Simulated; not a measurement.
# Dielectric response of GaP (110) films, part 3 of 3

Wanted: ε of zincblende GaP (110) by finite fields on slabs, and the band edges against the vacuum where run.

Plane-wave DFT, PBE, built-in PAW (the session's first sound run).

So far. Step 23 (Response with the atoms relaxed, 24 atoms, units 12): The induced dipole is that of a conductor 22.40 Å thick. Step 26 (The bulk crystal): The gap is 1.59 eV.

### Step 27. Band edges against the vacuum, levels PBE

This step: plane-wave DFT, PBE, built-in PAW; band edges against the vacuum, bulk levels by PBE.

System of this step: GaP (110), 12 units. The cell holds 24 atoms: 12 Ga and 12 P. Its edges and angles: a = 3.854 Å, b = 5.450 Å, c = 39.196 Å, α = 90.0°, β = 90.0°, γ = 90.0°. It derives from GaP (zincblende GaP). Vacuum lies along c.

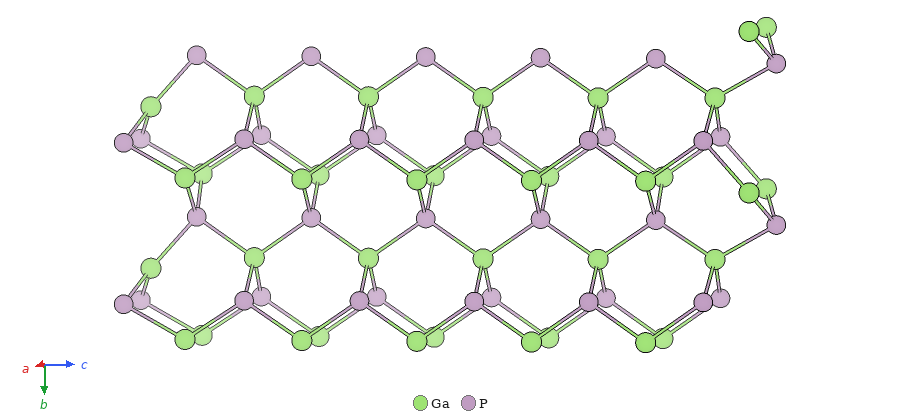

The cell of this step (gallium green, phosphorus pink). 1×2×1 cells are drawn. Some periodic images of atoms are drawn too.

The averaged potential in the middle of the thickest slab ties the bulk's levels to the vacuum level.

align.yaml

```yaml
surface:
  bulk: { run: bulk.run }
  slab: { run: end12.run, axis: 3 }
  face: plus
  period: 1.92687
```

Command:

```
$ dft align-bands align.yaml -- --threads 4 --pin off
```

Wall time 0.06 s (4 threads of Arm Neoverse V2, shared host).

Numbers from this step:

- ionisation energy: 5.110 eV
- electron affinity: 3.518 eV
- slab level shift: -0.1102 eV

Check by hand: ionisation energy less affinity, 5.11 − (3.52) = 1.59 eV, is the bulk gap at this level.

The program warns that the averaged potential varies by 0.10 eV in the slab's middle, which these edges carry as an error.

### Step 28. The bulk with HSE06, k-mesh 6×6×6

This step: plane-wave DFT, HSE06, built-in PAW.

System of this step: zincblende GaP. It takes space group F-43m (No. 216, cubic). The conventional cell has a = 5.450 Å, b = 5.450 Å, c = 5.450 Å, α = 90.00°, β = 90.00°, γ = 90.00°. Ga has 4 P at 2.36 Å nearest. P has 4 Ga at 2.36 Å nearest. Farther neighbours are not listed.

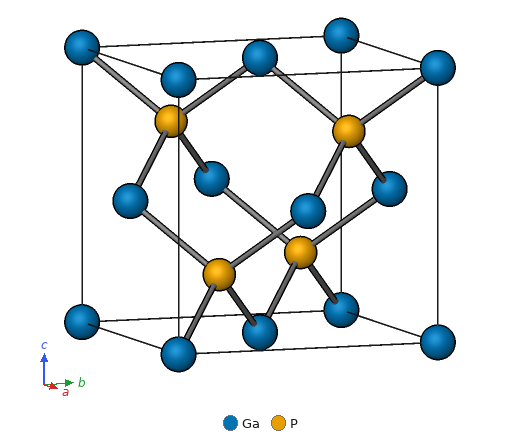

The cell of this step (gallium blue, phosphorus orange). Bonds to atoms that aren't drawn are left out. Some periodic images of atoms are drawn too.

A hybrid functional removes part of the gap error, and is affordable in the small bulk cell.

input.yaml

```yaml
crystal:
  lattice:
    - [0.0, 2.725, 2.725]
    - [2.725, 0.0, 2.725]
    - [2.725, 2.725, 0.0]
  atoms:
    - { symbol: Ga, position: [0.0, 0.0, 0.0] }
    - { symbol: P, position: [0.25, 0.25, 0.25] }
kpoints:
  mp_grid: { grid: [6, 6, 6] }
hamiltonian:
  xc: hse06
scf:
  occupations: { method: fixed }
  convergence: { dr2_threshold: 1.0e-08 }
output:
  eigenvalues: true
checkpoint:
  write: bulk-hse.run
  compress: false
  write_wavefunctions: false
```

Command:

```
$ dft run input.yaml --threads 4 --pin off --max-ram 8192MiB --backend cpu --events-out ev --progress --plain --runs-dir out
```

Elapsed: 4.7 s, on 4 threads; peak memory 1.2 GiB.

Numbers from this step:

```yaml
gap_on_the_k_mesh: 2.289 eV
```

The gap is 2.29 eV.

### Step 29. Band edges against the vacuum, levels HSE06

This step: plane-wave DFT, PBE, built-in PAW; band edges against the vacuum, bulk levels by HSE06.

System of this step: GaP (110), 12 units. The cell holds 24 atoms: 12 Ga and 12 P. Cell: a = 3.854 Å, b = 5.450 Å, c = 39.196 Å, α = 90.0°, β = 90.0°, γ = 90.0°. It derives from GaP (zincblende GaP). Vacuum lies along c.

The same line-up with the hybrid's levels.

align.yaml

```yaml
surface:
  bulk: { run: bulk.run, levels_from: { run: bulk-hse.run } }
  slab: { run: end12.run, axis: 3 }
  face: plus
  period: 1.92687
```

Command:

```
$ dft align-bands align.yaml -- --threads 4 --pin off
```

The job ended after 0.07 s (4 threads).

This step gave:

```
ionisation energy : 5.542 eV
electron affinity : 3.253 eV
```

Check by hand: ionisation energy less affinity, 5.54 − (3.25) = 2.29 eV, is the bulk gap at this level.

The program warns that the averaged potential varies by 0.10 eV in the slab's middle, which these edges carry as an error.

### Step 30. Varying the input: basis.xc_grid = 4 and crystal.symmetry = {"detect": false}

This step: plane-wave DFT, PBE, built-in PAW.

System of this step: GaP (110), 5 units. The cell holds 10 atoms: 5 Ga and 5 P. Cell: a = 3.854 Å, b = 5.450 Å, c = 25.707 Å, α = 90.0°, β = 90.0°, γ = 90.0°. It derives from GaP (zincblende GaP). Vacuum lies along c.

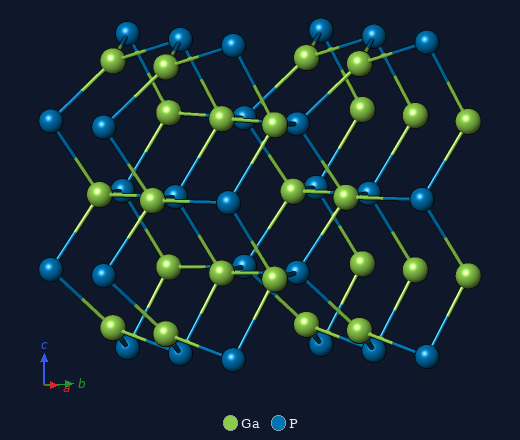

The cell of this step (gallium green, phosphorus blue). 2×2×1 cells are drawn. Some periodic images of atoms are drawn too.

A run with a changed input: it repeats the earlier run at 0.05 V/Å, 5 units with basis.xc_grid to 4 and crystal.symmetry to detect: false.

input.yaml

```yaml
crystal:
  lattice:
    - [3.85373196, 0.0, 0.0]
    - [0.0, 5.45, 0.0]
    - [0.0, 0.0, 25.7074639149]
  atoms:
    - { symbol: Ga, position: [0.5, 0.5501887195, 0.3635895272] }
    - { symbol: P, position: [0.0, 0.7619574092, 0.3393379448] }
    - { symbol: Ga, position: [0.0, -0.0247747276, 0.4210707259] }
    - { symbol: P, position: [0.5, 0.2289459089, 0.4240515638] }
    - { symbol: Ga, position: [0.5, 0.4808343757, 0.5000000005] }
    - { symbol: P, position: [0.0, 0.7365310939, 0.500000001] }
    - { symbol: Ga, position: [0.0, -0.0247747463, 0.5789292718] }
    - { symbol: P, position: [0.5, 0.2289458903, 0.5759484386] }
    - { symbol: Ga, position: [0.5, 0.5501886936, 0.6364104724] }
    - { symbol: P, position: [0.0, 0.7619573827, 0.660662054] }
  symmetry: { detect: false }
kpoints:
  mp_grid: { grid: [8, 6, 1] }
hamiltonian:
  xc: pbe
scf:
  occupations: { method: fixed }
  convergence: { dr2_threshold: 1.0e-10 }
efield:
  axis: 3
  dipole_correction: true
  ramp_position: 0.97
  ramp_width: 0.06
  amplitude: 0.05
output:
  write_potential: true
  write_density: true
  volumetric_format: npy
basis:
  xc_grid: 4
```

Command:

```
$ dft run input.yaml --threads 4 --pin off --max-ram 8192MiB --backend cpu --events-out ev --progress --plain --runs-dir out
```

It took 33 s on 4 threads; peak memory 1.8 GiB; 2.2 min of CPU time.

Numbers from this step:

```yaml
gap_on_the_k_mesh: 0.9715 eV
dipole_along_the_normal: 0.05564 e·Å
```

```csv
quantity,this run,earlier run,difference
dipole along the normal (e·Å),0.05564,0.05564,-1.5e-7
gap on the k-mesh (eV),0.9715,0.9715,-3.0e-6
```

Nothing in the table moves by 0.01 in its unit (for the dipole 0.5 % and 5e-5 e·Å).

### Step 31. The same run with other settings: scf.n_extra_bands = 1

Another changed input: it repeats the earlier run at 0.05 V/Å, 5 units with scf.n_extra_bands to 1.

input.yaml: that of step 30 with these lines changed.

```diff
@@ -16,3 +16,2 @@
     - { symbol: P, position: [0.0, 0.7619573827, 0.660662054] }
-  symmetry: { detect: false }
 kpoints:
@@ -24,2 +23,3 @@
   convergence: { dr2_threshold: 1.0e-10 }
+  n_extra_bands: 1
 efield:
@@ -34,3 +34 @@
   volumetric_format: npy
-basis:
-  xc_grid: 4
```

Elapsed: 20 s, on 4 threads; peak memory 1.2 GiB.

```csv
quantity,this run,earlier run,difference
dipole along the normal (e·Å),0.05564,0.05564,-1.3e-6
gap on the k-mesh (eV),0.9715,0.9715,-2.9e-7
```

Nothing in the table moves by 0.01 in its unit (for the dipole 0.5 % and 5e-5 e·Å).

### Step 32. Outcome

- electronic ε from the thickness series: 10.7
- static ε from the thickness series: 12.9
- local electronic ε, middle of 12 units: 10.7
- ionisation energy, levels by PBE: 5.11 eV
- electron affinity, levels by PBE: 3.52 eV
- ionisation energy, levels by HSE06: 5.54 eV
- electron affinity, levels by HSE06: 3.25 eV

In words: The films give an electronic ε of 10.7 and a static ε of 12.9. The slope of the series and the field inside the thickest film give 10.7 and 10.7, in agreement. Ions raise ε from 10.7 to 12.9. The static value rests on two thicknesses alone. HSE06 levels deepen the valence edge by 0.43 eV on the same PBE surface dipole. The alignment warns that the averaged potential still varies by 0.10 eV in the slab's middle, which the band edges carry as an error. The in-plane lattice constants are held at typed bulk values. Semilocal functionals tend to overestimate the electronic ε a little.

Calculation against experiment:

| quantity | measured | PBE, slope of the films |
| --- | --- | --- |
| static dielectric constant (static dielectric constant (paper prints symbol eps_inf but compares it with its static value)) | 11.147 | 12.88 (+15.6 %) |

Measured values from arxiv:2105.06662 (2021).

How well it matches: The static dielectric constant is off by +15.6 %: fair agreement. The grades are ours: good and fair within 10 and 25 % for the static dielectric constant. For static dielectric constant the calculation has a static lattice, without zero-point motion or thermal motion.

[Logs are printed without paths, hosts, clocks, repeated set-up lines and the standing remarks that a program may print on its own settings, such as how far it seeks lower states.]

[Hosts, paths, dates, database ids (printed as entryN), source tags and the programs' standing remarks are cut or masked in the printed files.]

[Maps of the electrostatic potential energy from the program leave out the sawtooth potential of an applied field or a dipole correction, so their vacuum need not be flat; planar profiles and work functions include it.]
